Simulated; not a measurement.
**CHB (triplet): one geometry, many settings at distance B1–C2 = 4.951 Å**

What do other methods and options give for CHB (triplet) at this geometry, and how long do they take?

Computed with an electronic-structure code, Gaussian basis. Level: the settings change from run to run.

18 further runs of the same task are left out: 15 that didn't finish, 3 set aside as unsound or not needed.

**1. The geometry**

The geometry derives from a PBE0/def2-TZVP stationary point (not a proven minimum). One bond is set to the value named and the two fragments are kept rigid.

3 atoms, charge 0, spin multiplicity 3.

Atoms are counted from 1 here; the program's logs count them from 0.

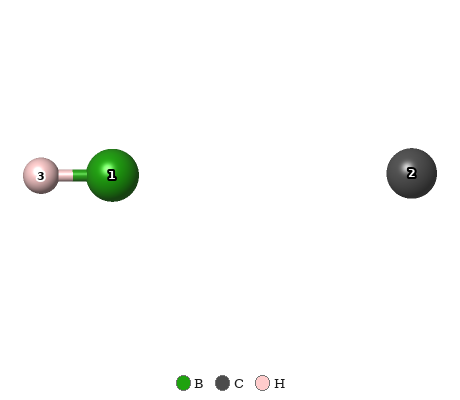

The geometry (boron green, carbon dark grey, hydrogen pink); atoms are numbered from 1 in the order of the file.

**2. HF/def2-SVPD**

Input file in.yaml:

```yaml
crystal:
  periodic: [false, false, false]
  atoms:
    - {symbol: B, position_ang: [0.000000, 0.000000, 1.257429]}
    - {symbol: C, position_ang: [0.000000, 0.000000, -3.693571]}
    - {symbol: H, position_ang: [0.000000, 0.000000, 2.436141]}
basis:
  gaussian: {orbitals: def2-SVPD}
magnetization: {spin_polarized: true, initial_magnetization: 2}
hamiltonian: {xc: hf}
output: {forces: true, orbitals: {seedname: orbitals}}
```

Launch:

```sh
$ dft run in.yaml --threads 1 --pin off --events-out ev --progress --plain --max-ram 2393MiB
```

The log of the run:

```text
Functional definition: HF
  name "HF"
  cite "Fock, Z. Phys. 61, 126 (1930) doi:10.1007/BF01340294"
  parent pbe
  exchange = exact_x
  correlation = 0
482 factors; integrals over basis functions are off by at most 8.8e-4 eV
mean field evaluation 1: about -1706.5283 eV, gradient 8.6e0 eV
mean field evaluation 2: about -1706.5286 eV, gradient 8.6e0 eV
mean field evaluation 4: about -1707.3580 eV, gradient 6.7e-1 eV
mean field evaluation 8: about -1707.3682 eV, gradient 1.8e-3 eV
mean field evaluation 16: about -1707.3690 eV, gradient 6.3e-1 eV
mean field evaluation 32: about -1707.5970 eV, gradient 3.5e-3 eV
mean field evaluation 64: about -1707.5790 eV, gradient 5.1e-2 eV
mean field evaluation 96: about -1704.3698 eV, gradient 6.1e0 eV
mean field evaluation 128: about -1707.5027 eV, gradient 4.1e0 eV
mean field evaluation 160: about -1707.5789 eV, gradient 2.2e-1 eV
mean field evaluation 192: about -1707.3420 eV, gradient 4.2e0 eV
mean field evaluation 224: about -1707.3520 eV, gradient 6.7e-1 eV
mean field evaluation 256: about -1707.5970 eV, gradient 1.7e-8 eV
mean field -1707.59700072 eV, -62.7530323257 hartree, gradient 4.1e-9 eV, S^2 2.514319; 11 other end points of the search recorded, 0 dependent functions left out
the calculation of the forces begins
reference -1707.59700072 eV, -62.7530323257 hartree; 7, 5 occupied and 41, 43 virtual orbitals, 482 factors
Total energy: -1707.59700072 eV, -62.7530323257 hartree
Atom 0 at     0.000000     0.000000     1.257429 Å, force     0.000265     0.000000    -1.003427 eV/Å
Atom 1 at     0.000000     0.000000    -3.693571 Å, force    -0.000051    -0.000000     0.014147 eV/Å
Atom 2 at     0.000000     0.000000     2.436141 Å, force    -0.000214    -0.000000     0.989279 eV/Å
Dipole moment:     0.000043     0.000000     0.302124 e Å
```

Wall time 1.6 s (1 thread of Arm Neoverse V1, shared host).

From the report: ⟨S²⟩ of the determinant 2.514 (pure triplet: 2.00). The determinant is far from a pure spin state, so its energy mixes those of several spin states (harmless only where they are near-degenerate, as at dissociation).

**3. MP2 on UHF/cc-pVDZ**

in.yaml, as its differences from that of step 2:

```diff
@@ -7,5 +7,4 @@
 basis:
-  gaussian: {orbitals: def2-SVPD}
+  gaussian: {orbitals: cc-pVDZ}
 magnetization: {spin_polarized: true, initial_magnetization: 2}
-hamiltonian: {xc: hf}
-output: {forces: true, orbitals: {seedname: orbitals}}
+correlation: {method: mp2, electrons: all}
```

The command is unchanged.

The log of the run, cut to the lines that bear on the results:

```text
Functional definition: HF
  name "HF"
  cite "Fock, Z. Phys. 61, 126 (1930) doi:10.1007/BF01340294"
  parent pbe
[...]
310 factors; integrals over basis functions are off by at most 7.0e-4 eV
[...]
mean field -1709.35776046 eV, -62.8177390526 hartree, gradient 1.8e-6 eV, S^2 2.480829; 22 other end points of the search recorded, 0 dependent functions left out
reference -1709.35776046 eV, -62.8177390526 hartree; 7, 5 occupied and 26, 28 virtual orbitals, 310 factors
second order -2.81435567 eV of doubles, -0.00000000 eV of singles
Total energy: -1712.17211613 eV, -62.9211647158 hartree
```

Wall time 0.81 s (1 thread of Arm Neoverse V1, shared host).

From the report: ⟨S²⟩ of the determinant 2.481 (pure triplet: 2.00).

**4. BCCD(T) on ROHF/6-31G**

Input file in.yaml:

```yaml
crystal:
  periodic: [false, false, false]
  atoms:
    - {symbol: B, position_ang: [0.000000, 0.000000, 1.257429]}
    - {symbol: C, position_ang: [0.000000, 0.000000, -3.693571]}
    - {symbol: H, position_ang: [0.000000, 0.000000, 2.436141]}
basis:
  gaussian: {orbitals: 6-31G}
magnetization: {spin_polarized: false, initial_magnetization: 2}
hamiltonian: {pseudopotentials: {relativity: scalar}}
correlation: {method: bccd_t, electrons: valence, diis_vectors: 1}
output: {forces: true}
```

The command is unchanged.

The log of the run, cut to the lines that bear on the results:

```text
Functional definition: HF
  name "HF"
  cite "Fock, Z. Phys. 61, 126 (1930) doi:10.1007/BF01340294"
  parent pbe
[...]
285 factors; integrals over basis functions are off by at most 2.6e-4 eV
[...]
mean field -1709.04932852 eV, -62.8064043878 hartree, gradient 2.4e-6 eV, S^2 2.000000; 11 other end points of the search recorded, 0 dependent functions left out
[...]
determinant -1709.04932852 eV, -62.8064043878 hartree, with singles and doubles -1711.72091590 eV, -62.9045834133 hartree
determinant -1709.02359670 eV, -62.8054587608 hartree, with singles and doubles -1711.70047282 eV, -62.9038321438 hartree
determinant -1706.43017451 eV, -62.7101522533 hartree, with singles and doubles -1709.00391978 eV, -62.8047356476 hartree
determinant -1706.42938721 eV, -62.7101233204 hartree, with singles and doubles -1709.00140244 eV, -62.8046431368 hartree
[...]
2 core orbitals not correlated: weight in the atoms' cores, before any rotation towards them, 1.000 or more for the frozen orbitals, at most 0.000 for the correlated occupied ones
reference -1709.04932852 eV, -62.8064043878 hartree; 5, 3 occupied and 13, 15 virtual orbitals, 285 factors
second order -1.64833938 eV of doubles, -0.01589184 eV of singles
cycle   1  -2.67257328 eV  change   -1.1e-3 eV  update   1.4e-3
[...]
cycle   8  -2.67149167 eV  change   8.0e-11 eV  update   1.2e-8
perturbative correction -0.02806049 eV, -0.0010312039 hartree
[...]
Total energy: -1711.74888068 eV, -62.9056110998 hartree
Relativity: scalar
Atom 0 at     0.000000     0.000000     1.257429 Å, force     0.000000     0.000000    -1.831814 eV/Å
Atom 1 at     0.000000     0.000000    -3.693571 Å, force     0.000000    -0.000000     0.019415 eV/Å
Atom 2 at     0.000000     0.000000     2.436141 Å, force     0.000000     0.000000     1.812399 eV/Å
Dipole moment:     0.000000     0.000000     0.254954 e Å
```

Run time: 2 s. Hardware: 1 thread of Arm Neoverse V1, shared host.

From the report: correlation -2.6996 eV; largest double amplitude 0.14.

**5. MP2 on ROHF/aug-cc-pVDZ**

Input file in.yaml:

```yaml
crystal:
  periodic: [false, false, false]
  atoms:
    - {symbol: B, position_ang: [0.000000, 0.000000, 1.257429]}
    - {symbol: C, position_ang: [0.000000, 0.000000, -3.693571]}
    - {symbol: H, position_ang: [0.000000, 0.000000, 2.436141]}
basis:
  gaussian: {orbitals: aug-cc-pVDZ}
magnetization: {spin_polarized: false, initial_magnetization: 2}
correlation: {method: mp2, electrons: outside_noble_gas}
accuracy: high
```

The command is unchanged.

The log of the run, cut to the lines that bear on the results:

```text
Functional definition: HF
  name "HF"
  cite "Fock, Z. Phys. 61, 126 (1930) doi:10.1007/BF01340294"
  parent pbe
[...]
954 factors; integrals over basis functions are off by at most 2.8e-9 eV
[...]
mean field -1709.12307683 eV, -62.8091145883 hartree, gradient 3.1e-8 eV, S^2 2.000000; 11 other end points of the search recorded, 0 dependent functions left out
[...]
2 core orbitals not correlated: weight in the atoms' cores, before any rotation towards them, 1.000 or more for the frozen orbitals, at most 0.000 for the correlated occupied ones
reference -1709.12307683 eV, -62.8091145883 hartree; 5, 3 occupied and 48, 50 virtual orbitals, 954 factors
second order -3.18058319 eV of doubles, -0.08225403 eV of singles
Total energy: -1712.38591405 eV, -62.9290216445 hartree
```

It took 3.2 s on 1 thread of Arm Neoverse V1, shared host.

**6. MRCISD+Q(4,7)/def2-SVP**

in.yaml, as its differences from that of step 5:

```diff
@@ -7,5 +7,6 @@
 basis:
-  gaussian: {orbitals: aug-cc-pVDZ}
+  gaussian: {orbitals: def2-SVP, fitting: {mean_field: def2-universal-jkfit}}
 magnetization: {spin_polarized: false, initial_magnetization: 2}
-correlation: {method: mp2, electrons: outside_noble_gas}
+correlation: {method: fic_mrcisd_q, electrons: outside_noble_gas, active_space: {window: {electrons: 4, orbitals: 7}}}
 accuracy: high
+scf: {lower_state_search: off}
```

Launched as before.

The log of the run, cut to the lines that bear on the results:

```text
Functional definition: HF
  name "HF"
  cite "Fock, Z. Phys. 61, 126 (1930) doi:10.1007/BF01340294"
  parent pbe
[...]
168 factors; integrals over basis functions are off by at most 2.8e-1 eV
[...]
mean field -1707.21531021 eV, -62.7390054580 hartree, gradient 1.2e-8 eV, S^2 2.000000; 0 other end points of the search recorded, 0 dependent functions left out
reference -1707.21531021 eV, -62.7390054580 hartree; 7, 5 occupied and 26, 28 virtual orbitals, 168 factors
state -1708.45643811 eV, -62.7846160671 hartree
contracted CI cycle   1: correlation 0.00000000 eV, 0.0000000000 hartree, residual 1.37e1 eV
contracted CI cycle   2: correlation -2.92076221 eV, -0.1073360314 hartree, residual 2.37e0 eV
contracted CI cycle   3: correlation -3.03745506 eV, -0.1116244145 hartree, residual 8.11e-1 eV
contracted CI cycle   4: correlation -3.04857995 eV, -0.1120332469 hartree, residual 2.52e-1 eV
[...]
contracted CI cycle  10: correlation -3.04972534 eV, -0.1120753391 hartree, residual 8.06e-4 eV
contracted CI cycle  11: correlation -3.04972536 eV, -0.1120753398 hartree, residual 4.71e-4 eV
contracted CI cycle  12: correlation -3.04972537 eV, -0.1120753400 hartree, residual 1.67e-4 eV
contracted CI cycle  13: correlation -3.04972537 eV, -0.1120753400 hartree, residual 5.87e-5 eV
contracted CI cycle  14: correlation -3.04972537 eV, -0.1120753400 hartree, residual 2.17e-5 eV
contracted CI cycle  15: correlation -3.04972537 eV, -0.1120753400 hartree, residual 9.33e-6 eV
contracted CI cycle  16: correlation -3.04972537 eV, -0.1120753400 hartree, residual 3.90e-6 eV
contracted CI cycle  17: correlation -3.04972537 eV, -0.1120753400 hartree, residual 1.71e-6 eV
state -1708.45643811 eV, -62.7846160671 hartree; corrected -1711.69928211 eV, -62.9037883861 hartree
Total energy: -1711.69928211 eV, -62.9037883861 hartree
Checks for a lower state left out: stability, starts, cluster_reference, orbital_swaps, neighbouring_geometries, increment
```

It took 2.3 s on 1 thread of Arm Neoverse V1, shared host.

From the report: 112 determinants; active occupations 1.85, 1.00, 1.00, 0.07, 0.07, 0.01, 0.00.

[end of part 1 of 2]
